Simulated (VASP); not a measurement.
# Two runs on Si

System: Si (P-1, 1 atom in the cell).
Method of run 1: Kohn-Sham DFT of a periodic cell, PBE, VASP PAW PBE potentials, recommended, no spin polarisation (VASP 6.6.1).

The structure derives from a Materials Project entry. 

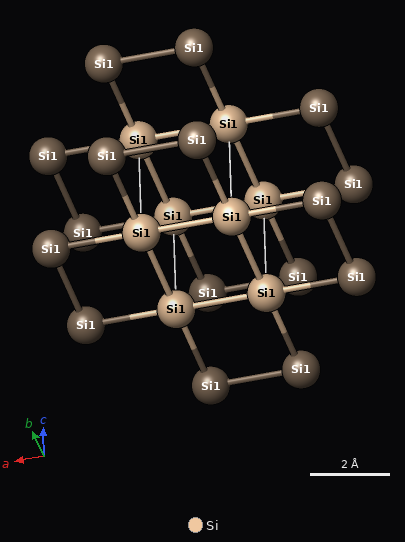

The input geometry (ball-and-stick view of the reduced cell, seen at an oblique angle; neighbours outside the cell are drawn fainter; atoms are numbered from 1 in the order of the input).

### INCAR, run 1
```
SYSTEM = Si
PREC     = Accurate       ! precision mode
ENCUT    = 520            ! plane-wave cutoff, eV
EDIFF    = 1E-6           ! SCF threshold, eV
ISMEAR   = -1             ! smearing method
SIGMA    = 0.05           ! smearing width, eV
LREAL    = .FALSE.        ! projectors in reciprocal space
LASPH    = .TRUE.         ! aspherical terms in the spheres
NELM     = 80             ! most SCF steps
ALGO     = Normal         ! electronic algorithm
ISIF     = 2              ! what is computed and relaxed
LWAVE    = .FALSE.        ! write WAVECAR
LCHARG   = .FALSE.        ! write CHGCAR
GGA      = PE             ! functional
```

### KPOINTS, run 1
```
regular mesh
0
G
  12 12 11
  0 0 0
```

### POSCAR, run 1
```
Si
1.0
    2.6629751466     -0.0894873360     -0.0068309500
   -1.4071471436      2.2590109186      0.0418965100
   -0.0072654228      0.0419482206      2.4877607300
Si
1
Direct
    0.0000000000      0.0000000000      0.0000000000
```

Command:
```bash
cat potpaw_PBE.64/Si/POTCAR > POTCAR
mpirun -np 1 vasp_std > vasp.out
```

Hardware: 1 thread of Intel Xeon (Sapphire Rapids), 64 GiB of memory available, shared host.

### OSZICAR and lines of OUTCAR (run 1)
```
N       E                     dE             d eps       ncg     rms          rms(c)
DAV:   1    -0.133843569467E+01   -0.13384E+01   -0.17977E+03 10182   0.508E+02
DAV:   2    -0.506883472252E+01   -0.37304E+01   -0.35049E+01 13134   0.432E+01
DAV:   3    -0.510558273825E+01   -0.36748E-01   -0.36685E-01 11706   0.460E+00
DAV:   4    -0.510565735367E+01   -0.74615E-04   -0.74615E-04 13806   0.218E-01
DAV:   5    -0.510565750016E+01   -0.14649E-06   -0.14590E-06 12096   0.676E-03    0.302E+00
DAV:   6    -0.510057876722E+01    0.50787E-02   -0.24183E-03 11742   0.309E-01    0.174E+00
DAV:   7    -0.509743464308E+01    0.31441E-02   -0.53403E-03 11628   0.481E-01    0.162E-01
DAV:   8    -0.509743305107E+01    0.15920E-05   -0.22927E-04 12648   0.115E-01    0.332E-02
DAV:   9    -0.509743004185E+01    0.30092E-05   -0.10616E-05 12486   0.246E-02    0.143E-02
DAV:  10    -0.509742972225E+01    0.31960E-06   -0.78639E-07  8112   0.690E-03
   1 F= -.50974297E+01 E0= -.50958560E+01  d E =-.314747E-02
[... from OUTCAR:]
  free energy    TOTEN  =        -5.09742972 eV
  energy without entropy =       -5.09428225  energy(sigma->0) =       -5.09585599
 E-fermi :   9.7060     XC(G=0): -11.0712     alpha+bet :-16.3739
  free  energy   TOTEN  =        -5.0974297223 eV
  energy  without entropy=       -5.0942822511  energy(sigma->0) =       -5.09585599
```

The input of run 2 differs as follows (lines with − go, lines with + come):
```diff
-    2.6629751466     -0.0894873360     -0.0068309500
-   -1.4071471436      2.2590109186      0.0418965100
-   -0.0072654228      0.0419482206      2.4877607300
+    2.6618878767     -0.0096198270     -0.0068309500
+   -1.3401943232      2.2181355607      0.0418965100
+   -0.0060108336      0.0417553497      2.4877607300
```

Predict how the results change.

With the same functional and potentials, run 2 lies 17.4 meV per atom lower. The pressure goes from 3.93 to 3.23 GPa. The number of SCF iterations is the same. The plane waves at Γ go from 406.0 to 405.0.

### OSZICAR and lines of OUTCAR (run 2)
```
N       E                     dE             d eps       ncg     rms          rms(c)
DAV:   1    -0.121719402045E+01   -0.12172E+01   -0.17900E+03 10056   0.506E+02
DAV:   2    -0.508385939597E+01   -0.38667E+01   -0.35960E+01 13134   0.434E+01
DAV:   3    -0.512151627159E+01   -0.37657E-01   -0.37541E-01 11664   0.466E+00
DAV:   4    -0.512159301955E+01   -0.76748E-04   -0.76743E-04 13704   0.218E-01
DAV:   5    -0.512159317929E+01   -0.15975E-06   -0.16003E-06 11940   0.698E-03    0.300E+00
DAV:   6    -0.511756112331E+01    0.40321E-02   -0.18327E-03 11394   0.282E-01    0.172E+00
DAV:   7    -0.511483118768E+01    0.27299E-02   -0.42376E-03 11328   0.442E-01    0.165E-01
DAV:   8    -0.511483089231E+01    0.29537E-06   -0.13334E-04 13704   0.929E-02    0.307E-02
DAV:   9    -0.511482962627E+01    0.12660E-05   -0.58758E-06 11790   0.201E-02    0.559E-03
DAV:  10    -0.511482926875E+01    0.35752E-06   -0.67382E-07  7428   0.580E-03
   1 F= -.51148293E+01 E0= -.51135951E+01  d E =-.246841E-02
[... from OUTCAR:]
  free energy    TOTEN  =        -5.11482927 eV
  energy without entropy =       -5.11236086  energy(sigma->0) =       -5.11359506
 E-fermi :   9.6914     XC(G=0): -11.0722     alpha+bet :-16.3690
  free  energy   TOTEN  =        -5.1148292688 eV
  energy  without entropy=       -5.1123608612  energy(sigma->0) =       -5.11359506
```

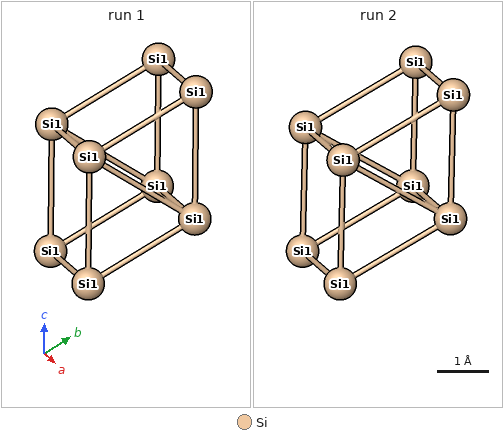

The two input geometries at one scale (ball-and-stick view of the reduced cell, seen slightly off an axis). No atom moves by more than 0.005 Å relative to the cell. The drawn cell changes at constant volume: a stays at 2.488 Å, b 2.507 → 2.574 Å (+2.7 %), c 2.662 → 2.592 Å (−2.6 %). Among the contacts that change: Si1–Si1 2.662 → 2.592 Å.

### The two runs side by side

```csv
quantity,run 1,run 2
outcome,converged,converged
free energy per atom (eV),−5.0974,−5.1148
"energy per atom, smearing taken to zero (eV)",−5.0959,−5.1136
gap on the mesh (eV),0.00,0.00
pressure (GPa),3.93,3.23
largest force (eV/Å),0.000,0.000
SCF iterations,10,10
irreducible k-points,794,794
plane waves at Γ,406,405
```

Run times: two timed runs behind this (PBE single point) took 23 s of wall time each, on one MPI rank of Intel Xeon Platinum 8488C (Sapphire Rapids). The machines were shared, so the times are rough.
